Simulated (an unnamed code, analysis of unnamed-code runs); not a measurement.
# V_O (F centre) (0) in a 72-atom cell of SiO2 (P3_121), part 2 of 2

One charge state (0) of a vacancy in SiO2 (P3_121), run in a cell of 72 host atoms with 1 O taken out.

unnamed code; plane-wave PAW DFT, LDA; relaxation and single points of a defect supercell.

So far. Step 2 (Geometry, LDA): Among the atoms that came to bonding distance: Si12–Si27 2.41 Å (from 3.04).

## (3) Single point

Level of this step: plane-wave PAW DFT, LDA; single point of a neutral defect supercell on the structure relaxed with LDA (unnamed code).

This run also reports how far each state near the gap is spread.

Input file q0.point/input.yaml:

```yaml
crystal:
  checkpoint: "../q0.relax_smeared.run"
  host: checkpoint
basis:
  ecutwfc: 420
  xc_grid: 2
hamiltonian:
  xc: lda
kpoints:
  mp_grid: { grid: [1, 1, 1] }
scf:
  occupations: { method: fermi_dirac, width: 0.01 }
  max_iter: 100
output:
  forces: true
  eigenvalues: true
  charged_corrections:
    epsilon: [2.48, 2.48, 2.52]
    static_epsilon: [4.62, 4.62, 4.84]
    defect_position: [0.294377, 0.432302, 0.556176]
  eigenstates: { localisation: true }
  populations: true
  band_densities: [{ bands: [v1, v1] }, { bands: [c1, c1] }]
  write_density: true
  write_potential: true
  volumetric_format: npy
  elf: true
checkpoint:
  write: "../q0.point.run"
  compress: false
  write_wavefunctions: false
  write_every: 100000
```

Run with:

```sh
dft run input.yaml --threads 8 --pin off --max-ram 14131MiB --backend cpu --events-out ev --progress --plain --runs-dir out
```

Numbers of over 12 decimals in the logs are rounded to 6 here.

What it wrote:

```text
[...]
crystal.checkpoint: the structure is that of <dir>, a `relax` run, at its step 8: its result, under lda at a charge of 0 e; 71 atoms read, 0 with a starting moment; no density is read with it (checkpoint.read); crystal.structure_sha256 for this input is
[...]
Crystal: 71 atoms, lattice volume = 881.028 Å³
Basis set: ecut = 420 eV, 17231 PW (Γ), exchange–correlation on 144×144×144 points (8 copies of the dense FFT grid, shifted against one another)
Bands: 260, of which v1, the nominal top of the filled ones, is band 189 counted from 1 (188 counted from 0)
Symmetry: 1 space group operations
[...]
k-points: 1
[...]
SCF iter   1: F=—  HF=-40787.676731 eV  |F-HF|=—  |Δ(HF+E_count)|=         —  Δρ=1.40e-2  dr2=1.55e0  ethr=1.77e-3  ⟨swp⟩=6.0  Hψ=1256  notcnv=0  defer=41
[...]
SCF iter   9: F=-40787.217481 eV  HF=-40787.217481 eV  |F-HF|=2.91e-10  |Δ(HF+E_count)|=   1.01e-8  Δρ=7.04e-7  dr2=5.47e-9  ethr=2.65e-11  ⟨swp⟩=8.0  Hψ=1485  notcnv=0
SCF 1 converged in 9 iterations: F = -40787.217481 eV  dr2 = 5.47e-9
[...]
SCF converged after 9 iterations
Free energy (F): -40787.217481 eV
[...]
Internal energy: -40787.217481 eV  (E = F + TS)
E sigma→0 (E₀):  -40787.217481 eV
Fermi energy:    5.583513 eV
[...]
--- Forces (eV/Å), atoms counted from 1 ---
  atom   1  Si    -0.00118785     0.00102696     0.00111490
  atom   2  Si     0.00050183     0.00000838     0.00041684
  [... 3 atoms left out ...]
  atom   6  O     -0.00123448     0.00039414     0.00097636
  atom   7  O     -0.00136980     0.00060228    -0.00044535
  [... 4 atoms left out ...]
  atom  12  Si     0.00425024    -0.00354138    -0.00187251
  atom  13  O     -0.00087708    -0.00044569    -0.00071966
  [... 3 atoms left out ...]
  atom  17  O      0.00083375     0.00055458    -0.00106409
  [... 4 atoms left out ...]
  atom  22  O     -0.00049584     0.00007741     0.00029677
  [... 4 atoms left out ...]
  atom  27  Si    -0.00374898     0.00445661     0.00226900
  [... 1 atom left out ...]
  atom  29  Si     0.00033402     0.00068283    -0.00060662
  atom  30  O      0.00072599    -0.00205659     0.00007666
  atom  31  O      0.00059620     0.00003772     0.00103847
  [... 40 atoms left out ...]
  max |Σ_I F_I| component: 4.83e-6 eV/Å
--- Band table (eV) ---
[...]
--- Löwdin populations: 71 sites ---
  site symbol       q [e]
     0     Si      2.2492
     1     Si      2.2522
  [... 3 atoms left out ...]
     5      O      6.7570
     6      O      6.7582
  [... 4 atoms left out ...]
    11     Si      2.6622
    12      O      6.7616
  [... 3 atoms left out ...]
    16      O      6.7599
  [... 4 atoms left out ...]
    21      O      6.7664
  [... 4 atoms left out ...]
    26     Si      2.6406
  [... 1 atom left out ...]
    28     Si      2.2525
    29      O      6.7605
    30      O      6.7544
  [... 40 atoms left out ...]
  spilling = 0.013863 (of n_electrons = 378.000000)
--- Band densities, each state counted as filled ---
  window                                       electrons  max residual (eV)  cut levels
  bands: [v1, v1]                               2.000000             3.2e-9           0
  bands: [c1, c1]                               2.000000             2.3e-4           0
```

Elapsed: 4.9 s, on 8 threads of Arm Neoverse V2, shared host; peak memory 0.94 GiB.

States next to the filling edge at the first k-point, on the run's own zero (eigenstates.tsv). The participation number counts the atoms that a state is spread over, of 71; bands count from 0.

```
spin  band  energy (eV)  occupation  participation  largest share on  share
both   183        2.240        2.00           25.7                O7   0.07
both   184        2.265        2.00           23.2               O59   0.09
both   185        2.331        2.00           36.6               O69   0.05
both   186        2.357        2.00           28.6               O21   0.06
both   187        2.379        2.00           30.1               O23   0.08
both   188        2.860        2.00            8.5              Si12   0.20
both   189        8.307        0.00           66.3               O26   0.02
both   190        9.143        0.00            8.5              Si27   0.22
both   191        9.195        0.00            8.9              Si27   0.21
both   192        9.924        0.00           14.7              Si12   0.16
both   193       10.207        0.00           54.2               O53   0.04
```

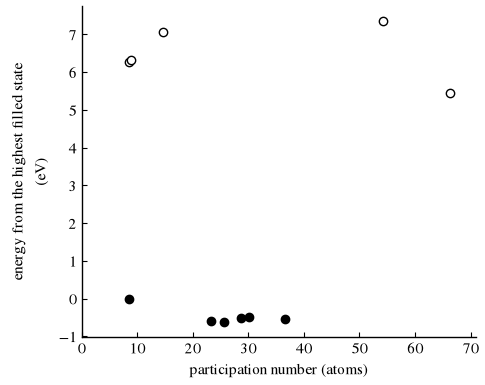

States next to the filling edge at the first k-point: energy against spread. Filled marks are occupied, open marks empty.

Under LDA at the zone centre alone, the highest filled state is spread over 9 of 71 atoms, and the lowest empty one, 5.45 eV above it, is spread over 66 of 71 atoms.

Löwdin populations of the atoms near the centre, and their excess over far atoms of the same element, which can also hold differences between inequivalent host sites (the log counts sites from 0):

```
atom  distance from the centre (Å)  electrons  excess
Si27                          1.24      2.641   0.392
Si12                          1.42      2.662   0.413
 O30                          2.09      6.760  -0.005
  O6                          2.42      6.757  -0.008
 O31                          2.44      6.754  -0.011
  O7                          2.45      6.758  -0.007
 O17                          2.54      6.760  -0.005
 O13                          2.70      6.762  -0.003
```

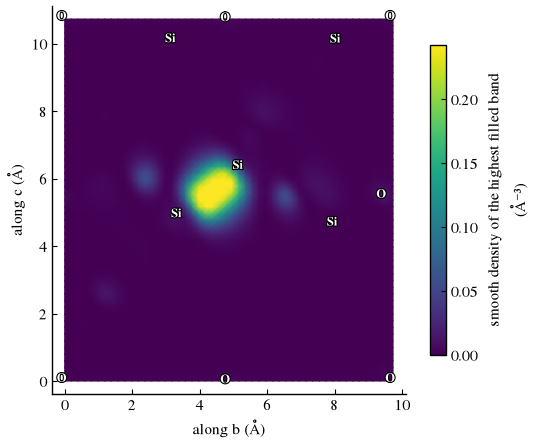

Smooth density of the highest filled band in the bc plane at fractional x = 0.294, through the centre, with atoms of Si and O within 0.45 Å of it.

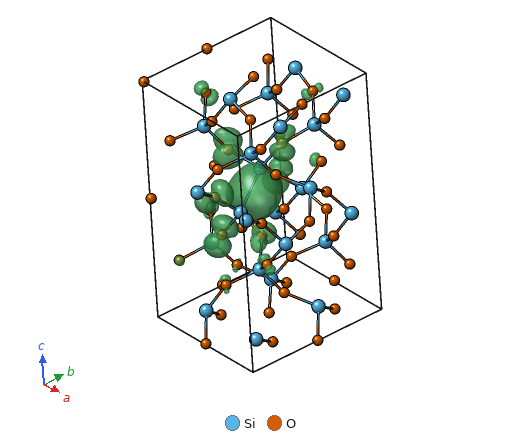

Surface of smooth density of the highest filled band = 0.025 Å⁻³, which holds about 70 % of the integral of its size. Bonds to atoms that aren't drawn are left out.

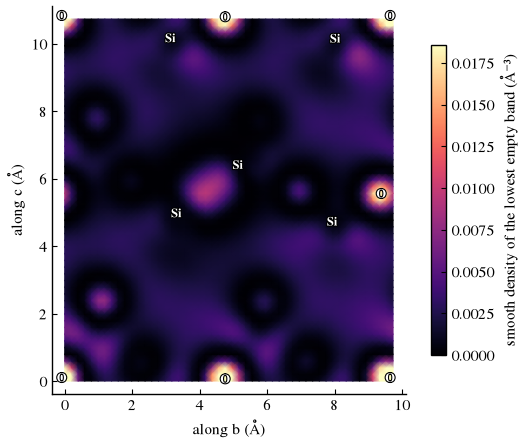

Smooth density of the lowest empty band in the bc plane at fractional x = 0.294, through the centre, with atoms of Si and O within 0.45 Å of it.

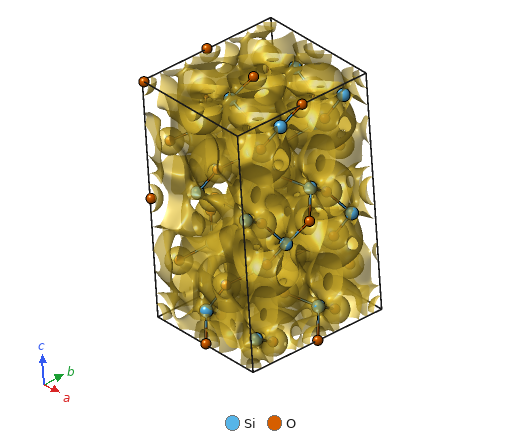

Surface of smooth density of the lowest empty band = 0.0022 Å⁻³, which holds about 70 % of the integral of its size. Bonds to atoms that aren't drawn are left out.

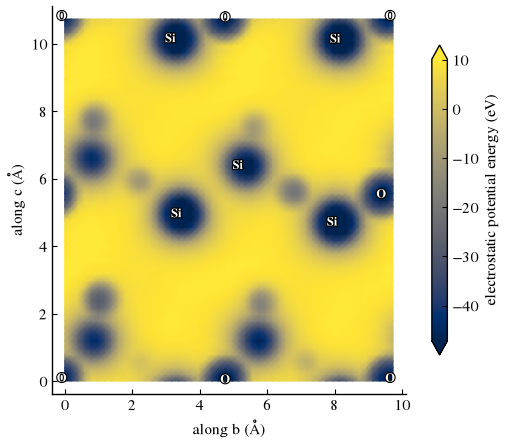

Electrostatic potential energy in the bc plane at fractional x = 0.294, through the centre, with atoms of Si and O within 0.45 Å of it. With pseudopotentials it is smooth inside the atoms' cores, unlike the true potential.

From the caveats of place-levels on the LDA run of this state at the zone centre alone, each cut to its opening words:

- charge 0: its only k-point is the zone centre, where a defect's energies can be off by tenths of an eV or more
- charge 0: its displacements don't fall off away from the defect: farther atoms stand 0.056 Å off the host's places

## (4) Results

```
charge                                                                 : 0
total moment                                                           : none, the run has no spin polarisation
energy gained in the first finished relaxation of this state as set up : 3.65 eV, from the randomly displaced start
largest displacement from the ideal sites                              : 0.57 Å
atoms nearest to the centre                                            : Si 1.24, Si 1.42, O 2.09, O 2.42, O 2.44, O 2.45 Å
highest filled state at the first k-point                              : spread over 9 of 71 atoms
lowest empty state at the first k-point                                : 5.45 eV above it, spread over 66 of 71 atoms
```

**Reading.** At charge 0 the cell relaxes by 3.65 eV from its start (a figure that depends in part on that start) in its first finished relaxation; after the last one (LDA) atoms stand up to 0.57 Å from the ideal sites; at the first k-point the highest filled state is spread over 9 of 71 atoms and the lowest empty one lies 5.45 eV above it. place-levels (LDA) holds charge 0 at 0 μB, and puts (+1/0) at 0.35 eV (no change of the lowest state) above the valence top, with a gap of 5.82 eV. The energy fell by 3.649 eV from the randomly displaced start; against the sites as typed, O30 ends farthest off, by 0.57 Å, once the mean shift is taken out. Keep in mind: sampling at the zone centre alone can move energies of charged and open-shell states by tenths of an eV or more in cells of this size; LDA makes the gap too small and tends to spread out bound carriers.

[Logs are printed without paths, hosts, clocks, repeated set-up lines and the standing remarks that a program may print on its own settings, such as how far it seeks lower states.]

[Hosts, paths, dates, database ids (printed as entryN), source tags and the programs' standing remarks are cut or masked in the printed files.]

[A defect's name tells the site on which it was built; relaxed atoms can leave that site.]

[For some hosts the program warned that the k-mesh of the response run may be too coarse for force constants and the static dielectric constant; such warnings are not shown here.]
